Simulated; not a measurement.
**Run report: NaHF$_{2}$, single-point calculation (part 1 of 2)**

- system: NaHF$_{2}$ (R-3m, 4 atoms in the cell)
- method: DFT, HSE06, plane waves, PAW, no spin polarisation (unnamed code)

The structure derives from an entry of the Crystallography Open Database. The geometry comes from this level: r2scan-rvv10.

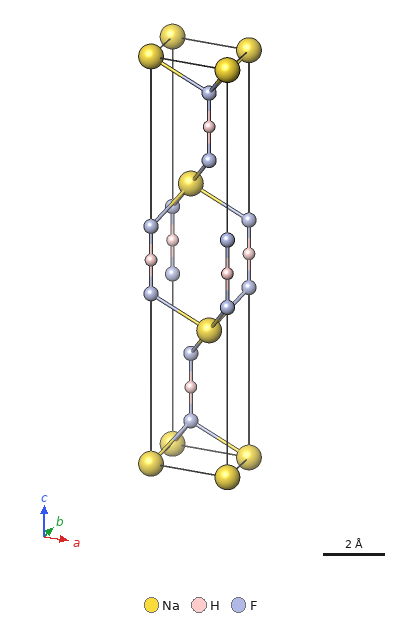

**Figure 1.** The structure (ball-and-stick view of the cell 3 times as large as that of the calculation, set on its symmetry axes, seen slightly off an axis). An atom can appear more than once, as a periodic image.

**Input**
```yaml
crystal:
  lattice:
    - [1.6977160689, 0.9801768294, 4.569238923]
    - [-1.6977160689, 0.9801768294, 4.569238923]
    - [0.0, -1.9603536588, 4.569238923]
  atoms:
    - { symbol: Na, position: [0.0, 0.0, 0.0] }
    - { symbol: H, position: [0.5, 0.5, 0.5] }
    - { symbol: F, position: [0.4172389339, 0.4172389339, 0.4172389339] }
    - { symbol: F, position: [0.5827610661, 0.5827610661, 0.5827610661] }
kpoints:
  mp_grid: { grid: [6, 6, 6] }
  band_path:
    path:
      - [0.0, 0.0, 0.0]
      - [0.5, 0.5, 0.5]
      - [0.8026551337, 0.1973448663, 0.5]
      - [0.5, -0.1973448663, 0.1973448663]
      - [0.5, 0.0, 0.0]
      - [0.3486724332, -0.3486724332, 0.0]
      - [0.6513275668, 0.0, 0.3486724332]
      - [0.5, 0.0, 0.5]
    npoints: 1
hamiltonian:
  xc: hse06
scf:
  occupations: { method: fixed }
  n_extra_bands: 5
output:
  forces: true
  stress: true
  eigenvalues: true
  write_density: true
  write_potential: true
  elf: true
  volumetric_format: npy
```

Launch command:
```bash
dft run input.yaml --threads 4 --pin off --max-ram 3686MiB --backend cpu --events-out ev --progress --plain --runs-dir out
```

**What the program printed**
```
Warning: output.stress: scf.convergence.dr2_threshold = 1e-7 eV (the SCF's general default) is looser than the 4e-10 eV advised for a printed stress (1e-10 eV for each atom of the cell: 4). What an SCF threshold leaves in a stress goes as its square root, and in the free energy as the threshold itself, and one threshold admits the most on a small cell: of the crystals measured, under no hybrid functional and no lock of the moments, on runs that ended without the residual-converged pass, on stresses that held no estimate of that error, the worst erred by over 100 MPa in a component at 1e-7 eV an atom and by under 5 at 1e-10. Set scf.convergence.dr2_threshold to 4e-10 eV or tighter. The threshold is an SCF's pass mark: one that does not reach it within its budget of iterations ends unconverged, or closes short of it on a stop that the run arms, and scf.convergence.dr2_threshold's page says what that costs each kind of run
Warning: output.stress: scf.exx.energy_threshold = 1e-6 eV is looser than the 4e-8 eV advised for a stress under a hybrid functional (1e-8 eV for each atom of the cell: 4). Every SCF of the exchange loop can meet its threshold on dr2 while the loop round them stops early: no threshold on dr2 bounds what that leaves in the stress. Set scf.exx.energy_threshold to 4e-8 eV or tighter. The threshold is the loop's pass mark: a loop that does not reach it within its budget of cycles ends unconverged, and scf.exx.energy_threshold's page has the law
basis.fft_grid_basis auto: the FFT boxes are laid along the combinations [[1, -1, 0], [0, 1, 0], [0, -1, 1]] of the cell's own vectors, 3.395, 4.972 and 3.395 Å long. The dense box has 24×36×24 points. Along the cell's own vectors, as sized, it would have 36×36×36, 2.25 times as many. Of the 12 symmetry operations that the crystal satisfies within crystal.symmetry.tolerance (time reversal apart; of a slab, those that keep its plane) the dense box along the cell's own vectors carries 12, and the one as laid loses 8 of those. basis.fft_grid_basis: typed keeps the cell's own vectors: state it where this run's energies or levels are differenced outside the engine with another run's, or held beside a run that keeps those vectors. Those combinations have planes normal to reciprocal vector 3, as the cell's own vectors have. Each planar average written beside output.write_density, output.write_potential has a row for each plane of the box: 24. The volumetric files lie along those combinations, not along the cell's own vectors: a cube or XSF file states them, and fields.json those of NumPy files.
scf.n_extra_bands = 5 over 12 filled bands (N_el = 24.0): the run solves 17 bands
Engine: dft, aarch64-unknown-linux-gnu
Pseudopotentials: kind: paw
Pseudopotential: Na, paw, valence charge 9, recommended cutoff 420 eV (normal), Na.paw
Pseudopotential: H, paw, valence charge 1, recommended cutoff 420 eV (normal), H.paw
Pseudopotential: F, paw, valence charge 7, recommended cutoff 420 eV (normal), F.paw
Functional definition: HSE06
  parameter a = 0.25
  parameter omega = 0.11/bohr
  exchange = pbe_x - a*pbe_x_sr(omega) + a*exact_x_sr(omega)
  correlation = pbe_c
davidson cushion auto → on  (no smearing: the cushion is to keep the highest requested band from converging to the state above it; pin scf.eigensolver.cushion to override)
Crystal: 4 atoms, lattice volume = 45.621 Å³
Basis set: ecut = 420 eV, 897 PW (Γ), FFT grids on a1−a2, a2, −a2+a3, exchange–correlation on 48×72×48 points (8 copies of the dense FFT grid, shifted against one another)
Bands: 17, of which v1, the nominal top of the filled ones, is band 12 counted from 1 (11 counted from 0)
Symmetry: 12 space group operations
Space group: R-3m (ITA 166), of the structure as read, at distance tolerance 3.6e-5 Å
k-points: 32 of 216
Non-local potential: Na, projectors of the file, l = 0: 3, l = 1: 2, l = 2: 1
Non-local potential: H, projectors of the file, l = 0: 2, l = 1: 1
Non-local potential: F, projectors of the file, l = 0: 2, l = 1: 2, l = 2: 1
PAW form: soft (Blöchl's): semilocal exchange-correlation on the pseudo side does not see the compensation charge
PAW frozen core: Na, regenerated for the run's functional, and the local potential with it (the file was generated under x = pbe(κ = 0.804, μ = 0.2195149727645171), c = pbe(β = 0.06672455060314922))
PAW frozen core: F, regenerated for the run's functional, and the local potential with it (the file was generated under x = pbe(κ = 0.804, μ = 0.2195149727645171), c = pbe(β = 0.06672455060314922))
PAW one-centre angular grid: Na, 110 points (default); XC on 96 Gauss nodes
PAW one-centre angular grid: H, 110 points (default); XC on 64 Gauss nodes
PAW one-centre angular grid: F, 110 points (default); XC on 64 Gauss nodes
Initial density: superposition of atomic densities (neutral atoms: chi_scale 0, normalization atom), corrected by the library's trained network
Initial wavefunctions: pseudopotential atomic-orbital guess
Functional: x = pbe(κ = 0.804, μ = 0.2195149727645171), c = pbe(β = 0.06672455060314922), warm-up for x = pbe(κ = 0.804, μ = 0.2195149727645171) + 0.25 (exact − pbe) at short range (hse, ω = 0.20786987370883472 Å⁻¹), c = pbe(β = 0.06672455060314922); HSE06 as pw.x's `hse` composes it (authors' and Libxc's form: `xc: wpbeh`)
SCF iter   1: F=—  HF=-3122.430267 eV  |F-HF|=—  |Δ(HF+E_count)|=         —  Δρ=1.31e-3  dr2=1.89e-4  ethr=1.77e-3  ⟨swp⟩=2.0  Hψ=3870  notcnv=0
preconditioner: auto → none  [insulator: Δε(μ)=7.127 eV  Ē_g=23.590 eV  n_scr=14 (ndim 8)  ℏωp=25.8 eV  f_vac=0.246]
SCF iter   2: F=-3122.431382 eV  HF=-3122.431109 eV  |F-HF|=2.73e-4  |Δ(HF+E_count)|=   8.42e-4  Δρ=6.38e-4  dr2=4.28e-5  ethr=7.89e-7  ⟨swp⟩=4.6  Hψ=1568  notcnv=0  defer=6
SCF 1 stopped early in 2 iterations: F = -3122.431382 eV  dr2 = 4.28e-5
  greatest PAW one-centre occupation: 0.999 electrons in one spin orbital (limit 2), on the Na atom at site 0 (counted from 0), in its partial waves of l = 0
Initial density: handed on by an earlier stage of this run
Initial wavefunctions: those handed on with the density
Functional: x = pbe(κ = 0.804, μ = 0.2195149727645171) + 0.25 (exact − pbe) at short range (hse, ω = 0.20786987370883472 Å⁻¹), c = pbe(β = 0.06672455060314922); HSE06 as pw.x's `hse` composes it (authors' and Libxc's form: `xc: wpbeh`)
Exchange kernel: α = 0.2500, screened, ω = 0.2079 Å⁻¹, Wigner–Seitz truncation, v(0) = 1045.6873 eV·Å³, q-mesh 6×6×6, nearest image of the exchange supercell L = 20.37 Å, pair-density grid 20×32×20, without the augmentation charges, whose exchange is taken in its separable form by FFT convolution over the k-point mesh (the finest that the files' search goes to), smooth part of the exact exchange by density-matrix convolution
Frozen-core exchange: fock
SCF iter   1: F=—  HF=-3122.272787 eV  |F-HF|=—  |Δ(HF+E_count)|=         —  Δρ=8.32e-3  dr2=2.56e-2  ethr=1.78e-6  ⟨swp⟩=6.3  Hψ=2559  notcnv=0
preconditioner: auto → none  [insulator: Δε(μ)=9.404 eV  Ē_g=26.716 eV  n_scr=14 (ndim 8)  ℏωp=25.8 eV  f_vac=0.247]
SCF iter   2: F=—  HF=-3122.264396 eV  |F-HF|=—  |Δ(HF+E_count)|=   8.39e-3  Δρ=4.44e-3  dr2=2.76e-3  ethr=1.78e-6  ⟨swp⟩=4.1  Hψ=2108  notcnv=0
SCF iter   3: F=—  HF=-3122.269168 eV  |F-HF|=—  |Δ(HF+E_count)|=   4.77e-3  Δρ=1.90e-3  dr2=1.04e-3  ethr=1.78e-6  ⟨swp⟩=4.0  Hψ=1667  notcnv=0  defer=1
SCF iter   4: F=—  HF=-3122.268834 eV  |F-HF|=—  |Δ(HF+E_count)|=   3.34e-4  Δρ=5.39e-4  dr2=7.40e-5  ethr=1.78e-6  ⟨swp⟩=3.0  Hψ=1310  notcnv=0
SCF iter   5: F=—  HF=-3122.268893 eV  |F-HF|=—  |Δ(HF+E_count)|=   5.90e-5  Δρ=2.44e-4  dr2=1.79e-5  ethr=2.59e-7  ⟨swp⟩=3.6  Hψ=1467  notcnv=0  defer=3
iter 6 solved again at ethr=7.81e-10 eV; its pass at ethr=6.61e-8 eV (dr2=1.88e-7 eV) is discarded
SCF iter   6: F=-3122.268889 eV  HF=-3122.268887 eV  |F-HF|=1.78e-6  |Δ(HF+E_count)|=   5.55e-6  Δρ=3.05e-5  dr2=1.99e-7  ethr=7.81e-10  ⟨swp⟩=3.1  Hψ=2734  notcnv=0  defer=1
SCF 2 stopped early in 6 iterations: F = -3122.268889 eV  dr2 = 1.99e-7
  Residual-converged pass: ⟨swp⟩=2.9  Hψ=1149  notcnv=0  max |occ|·‖R‖ = 6.5e-6 eV (tolerance 6.7e-6 eV)  dr2=1.99e-7  dr2_onsite=1.34e-8  max |Δocc| = 0.0e0
hybrid outer 1: dexx = +5.768e-3 eV, tail = 1.17e-5 eV
Exchange kernel: α = 0.2500, screened, ω = 0.2079 Å⁻¹, Wigner–Seitz truncation, v(0) = 1045.6873 eV·Å³, q-mesh 6×6×6, nearest image of the exchange supercell L = 20.37 Å, pair-density grid 20×32×20, without the augmentation charges, whose exchange is taken in its separable form by FFT convolution over the k-point mesh (the finest that the files' search goes to), smooth part of the exact exchange by density-matrix convolution
Frozen-core exchange: fock
SCF iter   1: F=—  HF=-3122.269024 eV  |F-HF|=—  |Δ(HF+E_count)|=         —  Δρ=5.88e-5  dr2=7.99e-7  ethr=2.44e-7  ⟨swp⟩=3.4  Hψ=1354  notcnv=0
preconditioner: auto → none  [insulator: Δε(μ)=9.315 eV  Ē_g=26.615 eV  n_scr=14 (ndim 8)  ℏωp=25.8 eV  f_vac=0.260]
SCF iter   2: F=—  HF=-3122.269023 eV  |F-HF|=—  |Δ(HF+E_count)|=   3.40e-7  Δρ=1.79e-5  dr2=5.23e-8  ethr=3.18e-9  ⟨swp⟩=3.3  Hψ=1683  notcnv=0
SCF iter   3: F=—  HF=-3122.269023 eV  |F-HF|=—  |Δ(HF+E_count)|=   1.49e-7  Δρ=6.73e-6  dr2=1.03e-8  ethr=1.65e-10  ⟨swp⟩=4.0  Hψ=1744  notcnv=0  defer=7
SCF iter   4: F=-3122.269023 eV  HF=-3122.269023 eV  |F-HF|=6.37e-10  |Δ(HF+E_count)|=   5.84e-9  Δρ=1.83e-6  dr2=6.17e-10  ethr=4.04e-11  ⟨swp⟩=3.1  Hψ=1490  notcnv=0
SCF 3 converged in 4 iterations: F = -3122.269023 eV  dr2 = 6.17e-10
  Residual-converged pass: ⟨swp⟩=3.0  Hψ=1272  notcnv=0  max |occ|·‖R‖ = 5.7e-7 eV (tolerance 6.3e-7 eV)  dr2=6.42e-10  dr2_onsite=2.12e-10  max |Δocc| = 0.0e0
```

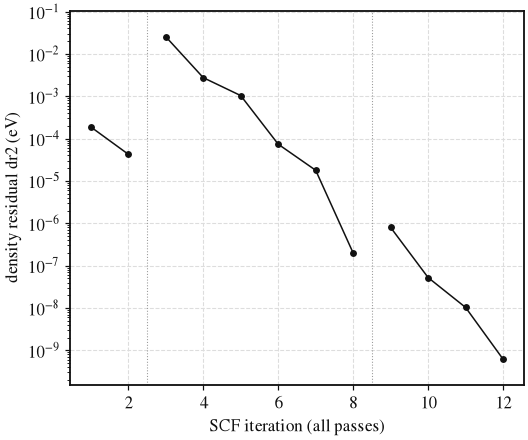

**Figure 2.** Convergence of the self-consistent field: density residual dr2 against the SCF iteration. The run starts with a semilocal functional; after that each stretch between dotted lines is one SCF of the hybrid functional between two exact rebuilds of the exchange operator by the outer loop. Early passes are stopped at a loose threshold. The passes take 2, 6 and 4 iterations.

```
hybrid outer 2: dexx = +1.864e-7 eV, tail = 7.39e-9 eV, Δε = 2.10e-3 eV (about 5.97e-5 eV left of the loop's levels), ΔF = 3.96e-3 eV/Å (tail 4.84e-4)
NSCF: frozen V_eff on 8 k-points
hybrid SCF converged: 2 outer / 10 inner (+2 warm-up), last move |dexx| = 1.86e-7 eV, tail = 7.39e-9 eV
Stability not checked: this state was not tested for a lower state beside it, because the functional holds exact exchange (a hybrid, or Hartree-Fock), whose exchange loop this test does not read (fock_operator; see scf.lower_state_search)
Free energy (F): -3122.269023 eV
Frozen-core exchange: fock
Harris-Foulkes:  -3122.269023 eV  (|F-HF|=6.37e-10)
Internal energy: -3122.269023 eV  (E = F + TS)
E sigma→0 (E₀):  -3122.269023 eV
Fermi energy:    -3.155770 eV
--- Per-component energies (eV) ---
  E_band       = -394.132229
  E_kinetic    = 553.485881
  E_local      = -2642.672076  (includes V_loc(G=0)·N_el)
  E_nonlocal   = 261.283427
  E_hartree    = 970.747193
  E_xc         = -167.256514
  E_vxc        = -212.736318  (∫ρ·V_xc dr)
  E_exx        = -98.368818  (= α·E_x^exact, valence–valence)
  E_paw        = -608.592296  (= ΣΔE_a)
  E_vpaw       = -98.254664  (= ΣTr[D̂ρ^β])
  E_aug_tail   = 0.003366  (compensation charges beyond the density's cutoff)
  E_ewald      = -1390.804878
  E_core_change = -0.094308  (= ΣΔE_core)
  E_smearing   = -0.000000  (= −TS)
  E_closure    = -0.000002  (closes the sum)
  Σ components = -3122.269023   (vs F -3122.269023, Δ=0.00e0)
--- Forces (eV/Å), atoms counted from 1 ---
  atom   1  Na     0.00000000    -0.00000000     0.00000000
  atom   2  H      0.00000000     0.00000000     0.00000000
  atom   3  F      0.00000000     0.00000000     0.24631730
  atom   4  F     -0.00000000     0.00000000    -0.24631730
  max |Σ_I F_I| component: 3.29e-32 eV/Å
```

Time and hardware: the HSE06 single point behind this (4 atoms in its input) needed 26 s of wall time on 4 threads of Arm Neoverse V2, with a peak memory of 1.5 GiB. The host was shared with other jobs. The unnamed code was a development build.
